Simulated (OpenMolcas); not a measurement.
**Nb⁺: CASSCF terms and fine-structure levels**

Aim: the low terms and levels of Nb⁺, with their order and spacing.

Program: OpenMolcas 26.06. Level of theory: state-averaged CASSCF, spin-orbit coupling by RASSI with atomic mean-field integrals. These are calculated values, not measurements, unless marked.

4 further runs of the same task are left out: 4 that didn't finish.

### 1 What is computed

| Item | Value |
| --- | --- |
| Species | Nb⁺ (niobium, Z = 41, 40 electrons) |
| Basis | ANO-R1 [6s4p3d1f], 40 functions |
| Scalar Hamiltonian | X2C, finite nucleus |
| Inactive shells | 1s 2s 2p 3s 3p 3d 4s 4p |
| Active space | 4 electrons in 6 orbitals (4d 5s) |
| Some configurations of this space | 4d2 5s2, 4d3 5s, 4d4 |
| Orbitals | optimised for each spin and parity, averaged over the low roots |

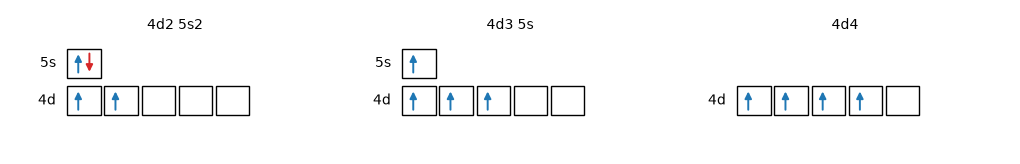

The shells outside the core, filled by Hund's rule for the drawing.

The work runs as a chain of OpenMolcas steps in one folder; each step below is one input file. Labels, J, g values, rates, χT and fits are worked out afterwards by a script from the matrices that RASSI stores.

### 2 GATEWAY and SEWARD: basis and integrals

The input, a.inp:

```
&GATEWAY
Coord
1

Nb 0.0 0.0 0.0
Basis=ANO-R1
Group=XYZ
NoMove
AngMom=0.0 0.0 0.0
AMFI
&SEWARD
```

Started as:

```console
> OMP_NUM_THREADS=1 MOLCAS_MEM=2252 MOLCAS_PROJECT=a pymolcas a.inp > a.log
```

Standard output:

```text
Basis set label: NB.ANO-R...6S4P3D1F.

      Electronic valence basis set:
      ------------------
      Associated Effective Charge  41.000000 au
      Associated Actual Charge     41.000000 au
      Nuclear Model: Finite nucleus - Gaussian distribution
        Gaussian exponent, Xi/bohr**(-2):  2.21204E+08

      Shell  nPrim  nBasis  Cartesian Spherical Contaminant
         s      23       6        X
         p      15       4        X
         d      12       3                 X
         f       6       1                 X
                  Relativistic X2C integrals
                  Atomic mean-field integrals
```

### 3 An attempt that fails

The input, a.inp:

```
&RASSCF
FileOrb=start.orb
Symmetry=1
Spin=5
nActEl=5 0 0
Inactive=9 9
Ras2=6 0
CIRoot=15 15 1
SDav=15
CIMx=300
Iter=79 100
PrWF=0.3
OrbListing=Nothing
MaxOrb=0
Atom
CIOnly
>>> COPY $Project.JobIph JOB001
```

It stopped with:

```text
--- RASSCF ---

 Nr of active orbitals     NAC=   6
 Spin degeneracy         ISPIN=   5
 There can be no such wave function.
 ************************************************
--- Stop Module: rasscf at  /rc=_RC_INPUT_ERROR_ ---
.####################.
.# User input error #.
.####################.
```

Diagnosis: nActEl holds one electron too many for this ion, which clashes with the multiplicity. The step is run again with the setting put right.

### 4 Reference wave functions, quintets of even parity, 15 roots

The input, a.inp:

```
&RASSCF
FileOrb=start.orb
Symmetry=1
Spin=5
nActEl=4 0 0
Inactive=9 9
Ras2=6 0
CIRoot=15 15 1
SDav=15
CIMx=300
Iter=120 100
PrWF=0.3
OrbListing=Nothing
MaxOrb=0
Atom
>>> COPY $Project.JobIph JOB001
```

Started as:

```console
> OMP_NUM_THREADS=1 MOLCAS_MEM=2252 MOLCAS_PROJECT=a pymolcas a.inp > a.log
```

start.orb holds the contracted functions of the basis, ordered by shell, or the orbitals of the step before.

Standard output (excerpt; [...] marks lines left out):

```text
[...]
      Number of active orbitals                  6
[...]
      Spin quantum number                      2.0
[...]
      Active orbitals                            6   0
[...]
      Number of CSFs                            15
      Number of root(s) required                15
[...]
      Convergence after  4 iterations
[...]
      Natural orbitals and occupation numbers for root  1
      sym 1:  -0.000000   1.000000   1.000000   1.000000   1.000000   0.000000
      Natural orbitals and occupation numbers for root  2
      sym 1:   1.000000   1.000000   1.000000   1.000000   0.000000   0.000000
      Natural orbitals and occupation numbers for root  3
      sym 1:   1.000000   0.000000   1.000000   1.000000   1.000000   0.000000
::    RASSCF root number  1 Total energy:  -3817.04311235
::    RASSCF root number  2 Total energy:  -3817.04311235
::    RASSCF root number  3 Total energy:  -3817.04311235
[...]
::    RASSCF root number 12 Total energy:  -3817.03965457
::    RASSCF root number 13 Total energy:  -3816.99440364
::    RASSCF root number 14 Total energy:  -3816.99440364
::    RASSCF root number 15 Total energy:  -3816.99440364
```

### 5 Reference wave functions, triplets of even parity, 80 roots

The input, a.inp:

```
&RASSCF
FileOrb=start.orb
Symmetry=1
Spin=3
nActEl=4 0 0
Inactive=9 9
Ras2=6 0
CIRoot=80 80 1
SDav=105
CIMx=300
Iter=120 100
PrWF=0.3
OrbListing=Nothing
MaxOrb=0
Atom
>>> COPY $Project.JobIph JOB002
```

Started as:

```console
> OMP_NUM_THREADS=1 MOLCAS_MEM=2252 MOLCAS_PROJECT=a pymolcas a.inp > a.log
```

Standard output (excerpt; [...] marks lines left out):

```text
[...]
      Number of active orbitals                  6
[...]
      Spin quantum number                      1.0
[...]
      Active orbitals                            6   0
[...]
      Number of CSFs                           105
      Number of root(s) required                80
[...]
      Convergence after  7 iterations
[...]
      Natural orbitals and occupation numbers for root  1
      sym 1:   0.688979   0.738429   0.688979   0.738429   0.916479   0.228704
      Natural orbitals and occupation numbers for root  2
      sym 1:   0.738429   0.688979   0.916479   0.738429   0.688979   0.228704
      Natural orbitals and occupation numbers for root  3
      sym 1:   0.738429   0.916479   0.688979   0.688979   0.738429   0.228704
::    RASSCF root number  1 Total energy:  -3817.00874960
::    RASSCF root number  2 Total energy:  -3817.00874960
::    RASSCF root number  3 Total energy:  -3817.00874960
[...]
::    RASSCF root number 27 Total energy:  -3816.98997490
::    RASSCF root number 28 Total energy:  -3816.98997490
::    RASSCF root number 29 Total energy:  -3816.98997490
::    RASSCF root number 30 Total energy:  -3816.98997490
```

### 6 CASSCF: singlets of even parity, 58 roots

The input, a.inp:

```
&RASSCF
FileOrb=start.orb
Symmetry=1
Spin=1
nActEl=4 0 0
Inactive=9 9
Ras2=6 0
CIRoot=58 58 1
SDav=105
CIMx=300
Iter=120 100
PrWF=0.3
OrbListing=Nothing
MaxOrb=0
Atom
>>> COPY $Project.JobIph JOB003
```

Started as:

```console
> OMP_NUM_THREADS=1 MOLCAS_MEM=2252 MOLCAS_PROJECT=a pymolcas a.inp > a.log
```

Standard output (excerpt; [...] marks lines left out):

```text
[...]
      Number of active orbitals                  6
[...]
      Spin quantum number                      0.0
[...]
      Active orbitals                            6   0
[...]
      Number of CSFs                           105
      Number of root(s) required                58
[...]
      Convergence after  7 iterations
[...]
      Natural orbitals and occupation numbers for root  1
      sym 1:   0.665255   0.313360   0.783716   0.746263   1.040035   0.451372
      Natural orbitals and occupation numbers for root  2
      sym 1:   0.761467   1.016496   0.622169   0.508904   0.812888   0.278077
      Natural orbitals and occupation numbers for root  3
      sym 1:   0.593274   0.576184   0.893283   0.964995   0.250012   0.722251
::    RASSCF root number  1 Total energy:  -3816.97643551
::    RASSCF root number  2 Total energy:  -3816.97643551
::    RASSCF root number  3 Total energy:  -3816.97643551
[...]
::    RASSCF root number 27 Total energy:  -3816.95987751
::    RASSCF root number 28 Total energy:  -3816.95052082
::    RASSCF root number 29 Total energy:  -3816.95052082
::    RASSCF root number 30 Total energy:  -3816.95052082
```

(Continued in part 2 of 2.)
